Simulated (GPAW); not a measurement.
# Monolayer HfSeS: surface electronic structure

How far below the vacuum do the levels of monolayer HfSeS lie, and where along the normal do they sit? Spin–orbit coupling is left out of the bands unless a step names it.

Main program and level: GPAW 26.7.0; DFT, LDA, PAW datasets of GPAW, plane waves, scalar-relativistic.

## (1) Starting point

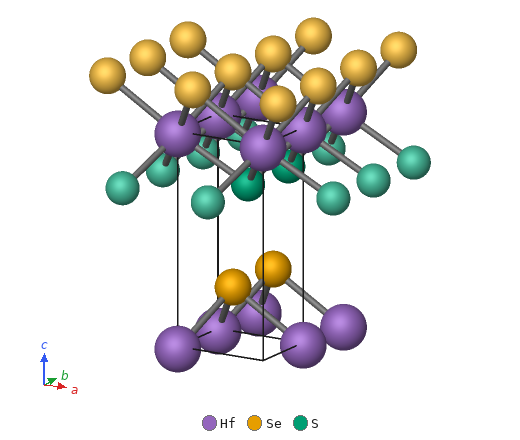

Start, viewed slightly off an axis; hafnium purple, selenium orange, sulfur teal. 1×2×1 cells are drawn. Some periodic images of atoms are drawn too.

Structure file:

```cif
data_structure
_symmetry_space_group_name_H-M 'P3m1'
_symmetry_Int_Tables_number 156
_cell_length_a 3.7020
_cell_length_b 3.7020
_cell_length_c 6.2832
_cell_angle_alpha 90.000
_cell_angle_beta 90.000
_cell_angle_gamma 120.000
_cell_volume 74.57
loop_
_atom_site_label
_atom_site_type_symbol
_atom_site_symmetry_multiplicity
_atom_site_Wyckoff_symbol
_atom_site_fract_x
_atom_site_fract_y
_atom_site_fract_z
_atom_site_occupancy
Hf1 Hf 1 a 0.00000 0.00000 0.98812 1
Se1 Se 1 b 0.33333 0.66667 0.24248 1
S1 S 1 c 0.66667 0.33333 0.76939 1
```

## (2) The crystal that the slab is cut from

The crystal itself, as given and without relaxation, is the reference for what the surface changes.

run.py reads:

```python
import json
import numpy as np
from ase import Atoms
from ase.parallel import paropen
from gpaw import GPAW, PW, FermiDirac, Mixer, MixerDif, setup_paths

atoms = Atoms(['Hf', 'Se', 'S'],
              cell=[[3.702041, 0.0, 0.0], [-1.85102, 3.206061, 0.0], [0.0, 0.0, 6.283161]],
              scaled_positions=[[0.0, 0.0, 0.988121], [0.333333, 0.666667, 0.242484], [0.666667, 0.333333, 0.769395]],
              pbc=(True, True, True))
params = dict(mode=PW(420),
              xc='LDA',
              kpts={'size': (12, 12, 6), 'gamma': True},
              occupations=FermiDirac(0.02),
              nbands=-12,
              maxiter=200,
              txt='gs.txt')
atoms.calc = calc = GPAW(**params)
atoms.get_potential_energy()
ef = calc.get_fermi_level()
nk, ns = len(calc.get_ibz_k_points()), calc.get_number_of_spins()
out = dict(free=atoms.get_potential_energy(force_consistent=True), ef=ef, nel=calc.get_number_of_electrons(), cell=atoms.cell[:], frac=atoms.get_scaled_positions(wrap=False),
           eig=[[calc.get_eigenvalues(k, s) for k in range(nk)] for s in range(ns)], forces=atoms.get_forces(apply_constraint=False))
out['site_potential'] = calc.get_atomic_electrostatic_potentials()
dense = calc.fixed_density(kpts={'size': (12, 12, 6), 'gamma': True}, txt='dos.txt')
out['eig_dense'] = [[dense.get_eigenvalues(k, s) for k in range(len(dense.get_ibz_k_points()))] for s in range(ns)]
dos = dense.dos(shift_fermi_level=False)
e = ef + np.arange(-30, 12, 0.05)
out['e'], out['dos'] = e - ef, dos.raw_dos(e, width=0.1)
with paropen('out.json', 'w') as f:
    json.dump(out, f, default=lambda a: a.tolist())
```

Launch:

```console
> OMP_NUM_THREADS=1 mpirun -n 4 gpaw python run.py > run.log
```

Numbers of over 12 decimals in the logs are rounded to 6 here.

Log:

```text
__  _  _
 | _ |_)|_||  |
 |__||  | ||/\| - 26.7.0

units:  Angstrom and eV
cores:  4
OpenMP: True

Versions:

Paths:

Git-hashes:

OMP_NUM_THREADS: 1

Environment variables:
  GPAW_CPUPY:          False
  GPAW_DEBUG:          False
  GPAW_MPI_BACKEND:    cgpaw
  GPAW_MPI_OPTIONS:    None
  GPAW_NO_C_EXTENSION: False
  GPAW_NO_GPU_MPI:     False
  GPAW_TRACE:          False
  GPAW_USE_GPUS:       False

Input parameters:
  mode=PW(ecut=420.0),
  kpts=MonkhorstPack(size=(12, 12, 6), gamma=True),
  maxiter=200,
  nbands=-12,
  occupations=Occupations(name='fermi-dirac', width=0.02, fixmagmom=False),
  xc=XC(name='LDA')

Diagonalizing LCAO Hamiltonian
Converting LCAO to pw mode

       Hf
            S

        Se

Atoms  # Å, Bohr magnetons
|   | symbol |         x |        y |        z |    initial magnetic moments |
|---|--------|-----------|----------|----------|-----------------------------|
| 0 |     Hf |  0.000000 | 0.000000 | 6.208523 | ( 0.0000,  0.0000,  0.0000) |
| 1 |     Se | -0.000002 | 2.137375 | 1.523566 | ( 0.0000,  0.0000,  0.0000) |
| 2 |      S |  1.851023 | 1.068686 | 4.834233 | ( 0.0000,  0.0000,  0.0000) |

Unit cell  # Å
| periodic |         x |        y |        z |  lengths |     angles |
|----------|-----------|----------|----------|----------|------------|
|      yes |  3.702041 | 0.000000 | 0.000000 | 3.702041 |  90.000000 |
|      yes | -1.851020 | 3.206061 | 0.000000 | 3.702040 |  90.000000 |
|      yes |  0.000000 | 0.000000 | 6.283161 | 6.283161 | 119.999998 |

Number of symmetries: 1
Symmetry operations  # r_c * U_cc + t_c -> r_c
|   | kind |            matrix            |
|---|------|------------------------------|
| 0 |  E   |  1, 0, 0,  0, 1, 0,  0, 0, 1 |

BZ-sampling:
  Number of BZ points: 864
  Number of IBZ points: 436

  Monkhorst-Pack size: [12, 12, 6]
  Monkhorst-Pack shift: [0.041667, 0.041667, 0.083333]

K-points  # in reciprocal-cell coordinates
|     |                                coordinates |     weight |
|-----|--------------------------------------------|------------|
|   0 | ( -0.00000000,  -0.00000000,   0.00000000) | 0.00115741 |
|   1 | ( -0.00000000,  -0.00000000,   0.16666667) | 0.00231481 |
|   2 | ( -0.00000000,  -0.00000000,   0.33333333) | 0.00231481 |
|   3 | ( -0.00000000,  -0.00000000,   0.50000000) | 0.00115741 |
|   4 | ( -0.00000000,   0.08333333,  -0.33333333) | 0.00231481 |
|   5 | ( -0.00000000,   0.08333333,  -0.16666667) | 0.00231481 |
|   6 | ( -0.00000000,   0.08333333,   0.00000000) | 0.00231481 |
|   7 | ( -0.00000000,   0.08333333,   0.16666667) | 0.00231481 |
|   8 | ( -0.00000000,   0.08333333,   0.33333333) | 0.00231481 |
|   9 | ( -0.00000000,   0.08333333,   0.50000000) | 0.00231481 |
| ... |                                            |            |
| 435 | (  0.50000000,   0.50000000,   0.50000000) | 0.00115741 |

Plane wave coefficients: 1472
Cutoff: 420.0 eV

Spin-components: 1 (collinear spins)
Bands:           24
Projectors:      16
Spin-degeneracy: 2
Datatype:        complex128

  Storage: CPU
  Wave functions: 244_606_464 bytes (61_151_616 per core)
  Projectors: 285_374_208 bytes (71_343_552 per core)

Parallelization:
  kpt:    4
  domain: 1
  band:   1

Density:
  Valence electrons: 24.0
  Components: 1
  Grid points: [18 18 30]
  Charge: 0.0  # |e|

Potential:
  Grid points: [18 18 30]

species:
  Hf:
    name:    Hafnium
    Z:       72.0
    valence: 12
    core:    60
    charge:  0.0  # [|e|]
    file:    Hf.LDA.gz
    compensation charges:
      type: gauss
      rc: 0.41  # [Å]
      lmax: 2
    cutoffs:
      filter: 2.36  # [Å]
      core: 4.02  # [Å]
    projectors
    | kind |    occ | energy [eV] | rcut [Å] |
    |------|--------|-------------|----------|
    |   5s |  2.000 |     -66.988 |    1.397 |
    |   6s |  2.000 |      -5.250 |    1.397 |
    |   5p |  6.000 |     -35.740 |    1.307 |
    |   6p |  0.000 |      -1.470 |    1.307 |
    |   5d |  2.000 |      -2.880 |    1.334 |
    |    d |        |      24.331 |    1.334 |

    Using partial waves for Hf as LCAO basis

  Se:
    name:    Selenium
    Z:       34.0
    valence: 6
    core:    28
    charge:  0.0  # [|e|]
    file:    Se.LDA.gz
    compensation charges:
      type: gauss
      rc: 0.27  # [Å]
      lmax: 2
    cutoffs:
      filter: 1.77  # [Å]
      core: 2.67  # [Å]
    projectors
    | kind |    occ | energy [eV] | rcut [Å] |
    |------|--------|-------------|----------|
    |   4s |  2.000 |     -17.472 |    0.847 |
    |   4p |  4.000 |      -6.656 |    1.005 |
    |    s |        |       9.739 |    0.847 |
    |    p |        |      20.555 |    1.005 |
    |    d |        |       0.000 |    0.847 |

    Using partial waves for Se as LCAO basis

  S:
    name:    Sulfur
    Z:       16.0
    valence: 6
    core:    10
    charge:  0.0  # [|e|]
    file:    S.LDA.gz
    compensation charges:
      type: gauss
      rc: 0.24  # [Å]
      lmax: 2
    cutoffs:
      filter: 1.77  # [Å]
      core: 1.66  # [Å]
    projectors
    | kind |    occ | energy [eV] | rcut [Å] |
    |------|--------|-------------|----------|
    |   3s |  2.000 |     -17.278 |    0.974 |
    |   3p |  4.000 |      -7.106 |    0.979 |
    |    s |        |       9.933 |    0.974 |
    |    p |        |      20.105 |    0.979 |
    |    d |        |       0.000 |    0.900 |

    Using partial waves for S as LCAO basis

Reference energy: -486483.086072  # eV

eigensolver:
  PPCG
  Converge bands: occupied
  niter=2

density mixing:
  MSR1-Mixer
  Pratt-step length: 0.05
  Maximum mixing coefficient: 0.75
  Old densities: 10
  SVD Regularization: 0.005
  Good broyden scale: 1.0
  Trust region scale: 1.0
  Backstep threshold: 4.0
  History deletion threshold: 6.0
  Fourier metric: weight=20.0, sigma=0.015

occupation numbers:
  Fermi-Dirac:
    width: 0.0200  # eV

poisson solver:
  ecut: 3360.0  # eV

xc functional:
  name: None

Initialization done in: 2.486 s

convergence criteria:
- Maximum [total energy] change in last 3 cyles: 0.0005 eV / valence electron
- Maximum integral of absolute [dens]ity change: 0.0001 electrons / valence electron
- Maximum integral of absolute [eigenst]ate change: 4e-08 eV^2 / valence electron
maximum number of iterations: 200

SCF iterations
|iter     |     time |      energy | eigst |  dens |
|---------|----------|-------------|-------|-------|
|iter:   1|       0s |  -22.162667 | -0.17 |       |
|iter:   2|       7s |  -22.001700 | -2.07 | -1.05 |
|iter:   3|      14s |  -21.473340 | -1.53 | -1.10 |
|iter:   4|      21s |  -21.465351 | -2.81 | -1.62 |
|iter:   5|      28s |  -21.463353c| -3.50 | -1.92 |
|iter:   6|      35s |  -21.460494c| -3.94 | -2.14 |
|iter:   7|      42s |  -21.460481c| -5.27 | -3.20 |
|iter:   8|      49s |  -21.460471c| -6.30 | -3.47 |
|iter:   9|      56s |  -21.460471c| -7.26 | -3.97 |
|iter:  10|      59s |  -21.460471c| -7.75c| -4.71c|

Converged in 10 steps
SCF loop duration: 67.058 s (6.706 s/step)
Energy contributions relative to reference atoms: (reference = -486483.086072)

Energy contributions:
  Kinetic:          18.081974
  Coulomb:         -20.557724
  Zero:             -0.444805
  External:          0.000000
  Xc:              -18.539917
  Entropy:          -0.000000
  Spinorbit:         0.000000
  ----------------------------
  Free energy:     -21.460471
  Extrapolated:    -21.460471

dipole moment: (-7.228112, -11.402202, 21.106927)  # |e|*Ang

Fermi level: 5.237
Eigenvalues  # (at kpt = [-0.000, -0.000, 0.000])
| band index |      eig [eV] | occ [0-2] |
|------------|---------------|-----------|
|          0 |       -57.341 |     2.000 |
|        ... |               |           |
|          4 |        -8.427 |     2.000 |
|          5 |        -6.962 |     2.000 |
|          6 |         0.052 |     2.000 |
|          7 |         1.964 |     2.000 |
|          8 |         1.964 |     2.000 |
|          9 |         4.579 |     2.000 |
|         10 |         4.908 |     2.000 |
|         11 |         4.908 |     2.000 |
|         12 |         6.394 |     0.000 |
|         13 |         6.394 |     0.000 |
|         14 |         6.952 |     0.000 |
|         15 |         9.315 |     0.000 |
|         16 |         9.996 |     0.000 |
|         17 |         9.996 |     0.000 |
|         18 |        10.272 |     0.000 |
|         19 |        14.057 |     0.000 |
|        ... |               |           |
|         23 |        18.041 |     0.000 |

Gap: 0.660 eV
Transition (v -> c):
  (s=0, k=0, n=11, [-0.00, -0.00, 0.00]) -> (s=0, k=435, n=12, [0.50, 0.50, 0.50])
Direct/indirect transitions are different
Direct gap: 1.486 eV
Transition at: (s=0, k=0, n=11, [-0.00, -0.00, 0.00])

Forces  # eV/Ang
|        x |        y |        z |
|----------|----------|----------|
|  0.00000 | -0.00000 | -0.07046 |  # Hf   0
|  0.00001 | -0.00000 | -0.15170 |  # Se   1
| -0.00001 |  0.00001 |  0.22164 |  # S    2

Force computation time: 0.360  # s
```

Elapsed: 2 min, on 4 MPI ranks of Arm Neoverse V1, shared host.

This step gave:

```
free energy       : -21.46 eV
Fermi energy      : 5.237 eV
gap on the k-mesh : 0.6602 eV
```

The DOS has structure finer than the step of the table below, so its rows give means over 1 eV, whole bins alone (the curve runs from -14.5 to 7.93 eV). Peaks (eV: height): -12.0: 7.69, -3.7: 4.60, -2.8: 6.75, -1.5: 3.78, -1.2: 3.56, 3.3: 6.41, 4.9: 4.00.

DOS against E, zero at the valence-band maximum; means over each step:

```tsv
E (eV)	DOS (states/eV/cell)
-13	0.631
-12	3.37
-11	4.8e-4
-10	0
-9	0
-8	0
-7	0
-6	0
-5	0.827
-4	2.58
-3	3.51
-2	2.54
-1	2.30
0	0.250
1	1.06
2	1.66
3	3.11
4	0.581
5	2.73
6	1.76
7	2.40
```

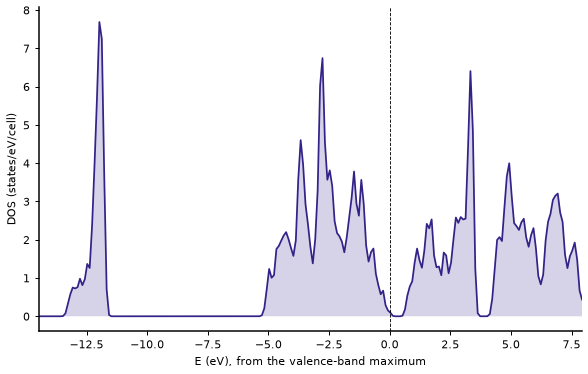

DOS, plotted against E.

(Part 1 of 5 ends here.)

[Logs are printed without paths, hosts, clocks, repeated set-up lines and the standing remarks that a program may print on its own settings, such as how far it seeks lower states.]

[Hosts, paths, dates, database ids (printed as entryN), source tags and the programs' standing remarks are cut or masked in the printed files.]

[Maps of the electrostatic potential energy from the unnamed code leave out the sawtooth potential of an applied field or a dipole correction, so their vacuum need not be flat; work functions include it.]
